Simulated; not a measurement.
## MgMn$_{4}$NiO$_{8}$: field-gradient calculation (part 1 of 3)

MgMn$_{4}$NiO$_{8}$ (P-1, 14 atoms in the cell), computed with DFT, PBE, plane-wave PAW, default files, scalar-relativistic, spin-polarised.

The structure derives from a Materials Project entry. Figures and captions count atoms from 1; the log counts them from 0 in places.

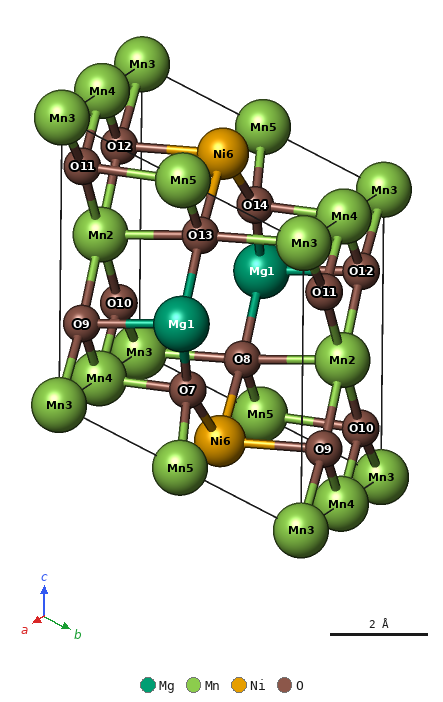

Fig. 1: The structure as given in the input (ball-and-stick view of the cell of the calculation, seen slightly off an axis; atoms are numbered from 1 in the order of the input).

### Key numbers

```tsv
quantity	value
outcome	converged
space group (tolerance 0.01 Å)	P-1 (2)
electrons treated	136
free energy	−27900.5957 eV
Fermi energy	10.253 eV
net moment of the cell	13.91 μB
integrated absolute moment	17.42 μB
pressure	−4.68 GPa
field gradient V_zz (10²¹ V/m²)	Mg −0.97, Mn −1.64, Mn −2.11, Mn −1.46, Mn −1.80, Ni −4.25, O 3.14, O 1.95 (the first 8 of 14 sites)
largest force (length of the vector)	0.433 eV/Å
hardware	1 thread of Arm Neoverse V2, 24 GiB of memory available, shared host
wall time	8.9 min
peak memory	2.3 GiB
```

### Remarks

The electronic state found may not be the lowest one. Warnings of the run: another magnetic order may lie lower; the state was not tested for a lower one.

### Input
```yaml
crystal:
  lattice:
    - [5.9444610325, 0.0, 0.0]
    - [-2.8718308661, 5.2758676015, 0.0]
    - [-0.2116016506, -3.3641187449, 4.9928390772]
  atoms:
    - { symbol: Mg, position: [0.0, 0.5, 0.5] }
    - { symbol: Mn, position: [0.5, 0.0, 0.5], spin: 4.0 }
    - { symbol: Mn, position: [0.0, 0.0, 0.0], spin: 4.0 }
    - { symbol: Mn, position: [0.5, 0.0, 0.0], spin: 4.0 }
    - { symbol: Mn, position: [0.0, 0.5, 0.0], spin: 4.0 }
    - { symbol: Ni, position: [0.5, 0.5, 0.0], spin: 2.0 }
    - { symbol: O, position: [0.741942, 0.444326, 0.199077] }
    - { symbol: O, position: [0.232724, 0.501594, 0.235131] }
    - { symbol: O, position: [0.734522, 0.003372, 0.235653] }
    - { symbol: O, position: [0.272477, 0.003379, 0.221607] }
    - { symbol: O, position: [0.727523, 0.996621, 0.778393] }
    - { symbol: O, position: [0.265478, 0.996628, 0.764347] }
    - { symbol: O, position: [0.767276, 0.498406, 0.764869] }
    - { symbol: O, position: [0.258058, 0.555674, 0.800923] }
magnetization:
  spin_polarized: true
kpoints:
  mp_grid: { grid: [5, 6, 5] }
scf:
  occupations: { method: fermi_dirac, width: 0.02 }
hamiltonian:
  xc: pbe
  pseudopotentials: { kind: paw }
output:
  forces: true
  stress: true
  populations: true
  efg:
    quadrupole_moments_barn: { Mg: 0.1994, Mn: 0.33, Ni: 0.162, O: -0.02558 }
    contact_densities: true
```

Launch command:
```bash
dft run input.yaml --threads 1 --pin off --max-ram 3072MiB --backend cpu --events-out ev --progress --plain --runs-dir out
```

### The program's output
```
Engine: dft, aarch64-unknown-linux-gnu
Pseudopotentials: kind: paw
Pseudopotential: Mg, paw, valence charge 10, recommended cutoff 420 eV (normal), Mg.paw
Pseudopotential: Mn, paw, valence charge 15, recommended cutoff 420 eV (normal), Mn.paw
Pseudopotential: Ni, paw, valence charge 18, recommended cutoff 420 eV (normal), Ni.paw
Pseudopotential: O, paw, valence charge 6, recommended cutoff 420 eV (normal), O.paw
Functional definition: PBE
  parameter kappa = 0.804
  parameter beta = 0.06672455060314922
  exchange = pbe_x(kappa = kappa, mu = beta*pi^2/3)
  correlation = pbe_c(beta = beta)
Crystal: 14 atoms, lattice volume = 156.586 Å³
Basis set: ecut = 420 eV, 3053 PW (Γ), exchange–correlation on 80×90×90 points (8 copies of the dense FFT grid, shifted against one another)
Bands: 93, of which v1, the nominal top of the filled ones, is band 68 counted from 1 (67 counted from 0)
Symmetry: 2 space group operations
Space group: P-1 (ITA 2), of the structure as read, at distance tolerance 5.4e-5 Å
Magnetic group: BNS 2.4 (UNI 4), of the structure as read, at distance tolerance 5.4e-5 Å
k-points: 76 of 150
Non-local potential: Mg, projectors of the file, l = 0: 3, l = 1: 2, l = 2: 1
Non-local potential: Mn, projectors of the file, l = 0: 3, l = 1: 2, l = 2: 3, l = 3: 1
Non-local potential: Ni, projectors of the file, l = 0: 3, l = 1: 2, l = 2: 3, l = 3: 1
Non-local potential: O, projectors of the file, l = 0: 2, l = 1: 2, l = 2: 1
PAW form: soft (Blöchl's): semilocal exchange-correlation on the pseudo side does not see the compensation charge
PAW one-centre angular grid: Mg, 110 points (default); XC on 64 Gauss nodes
PAW one-centre angular grid: Mn, 590 points (default); XC on 64 Gauss nodes
PAW one-centre angular grid: Ni, 590 points (default); XC on 64 Gauss nodes
PAW one-centre angular grid: O, 110 points (default); XC on 64 Gauss nodes
Initial density: superposition of atomic densities (chi_scale 0.1, normalization cell, long waves kept (reshape's long-wave potential 0.08 eV rms))
Starting moments: Σ|m| = 18 μB on 5 of 14 sites
Initial wavefunctions: pseudopotential atomic-orbital guess
Functional: x = pbe(κ = 0.804, μ = 0.2195149727645171), c = pbe(β = 0.06672455060314922)
```
